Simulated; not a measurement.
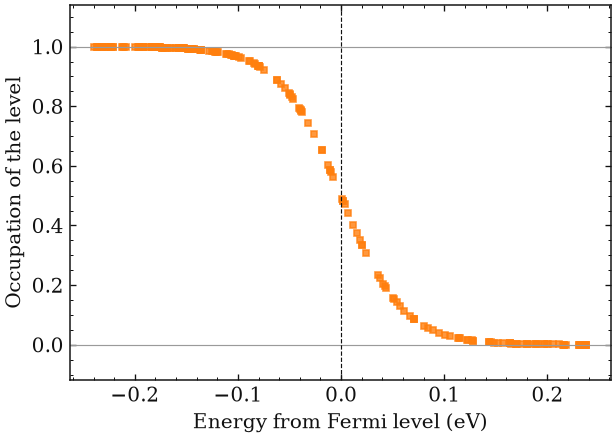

Occupations of the one-electron levels of the k mesh against their energy, from a run on Ba, space group Cmcm (No. 63), 2 atoms in the cell, with the program.

Which smearing scheme was used (Fermi-Dirac, Gaussian, Methfessel-Paxton or cold), and about what width?

Fermi-Dirac smearing with a width of 0.03 eV. The occupations stay between 0 and 1 and have long exponential tails; the slope at the Fermi level is 1/(4 × width).

Run time: the run behind this (2 atoms in its input) needed 31 s on one thread of Arm Neoverse V2, with a peak memory of 0.72 GiB. The host was shared, and the program was a development build.
